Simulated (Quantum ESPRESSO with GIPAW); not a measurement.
# CH₄O: ¹³C shift tensor and powder pattern

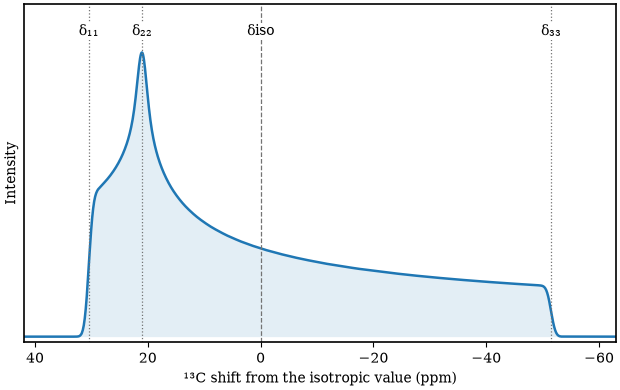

CH₄O, orthorhombic, space group P2₁2₁2₁ (No. 19). GIPAW with PBEsol, as programmed for Quantum ESPRESSO, gave the shielding tensors, after the atoms had been relaxed in the given cell. The plot shows what the C site would give in a powder that doesn't spin, from the shielding tensor alone; couplings to other nuclei are left out, and 1.5 ppm of broadening is added. No reference line is used, so all values count from the isotropic shift.

Each C atom has one O and three H at 1.10 to 1.42 Å. The pattern begins at δ₁₁ = 30.5 ppm, peaks at δ₂₂ = 21.0 ppm and ends at δ₃₃ = −51.5 ppm: the shifts with the field along each of the tensor's own axes. The span is 82.0 ppm and the skew 0.77. Fast spinning at the magic angle would gather all this into one line at zero, the mean of the three.

Unless a measurement is named, the values are calculated.

Wall times in the study that this comes from, which may hold more runs than are used here (PBEsol, H4CO, 24 atoms, k-mesh 3×3×2, cutoff 55 Ry), all on 4 MPI ranks of Intel Xeon 6975P-C (Granite Rapids), shared host:

| program | run | wall time |
| --- | --- | --- |
| Quantum ESPRESSO | SCF | 20 s |
| Quantum ESPRESSO's gipaw.x | NMR shieldings | 79 s |

Each time is that of one step. Some steps read the files of earlier runs, which need not all be listed here.

[This study's Quantum ESPRESSO runs used a patched development version (8.0dev).]
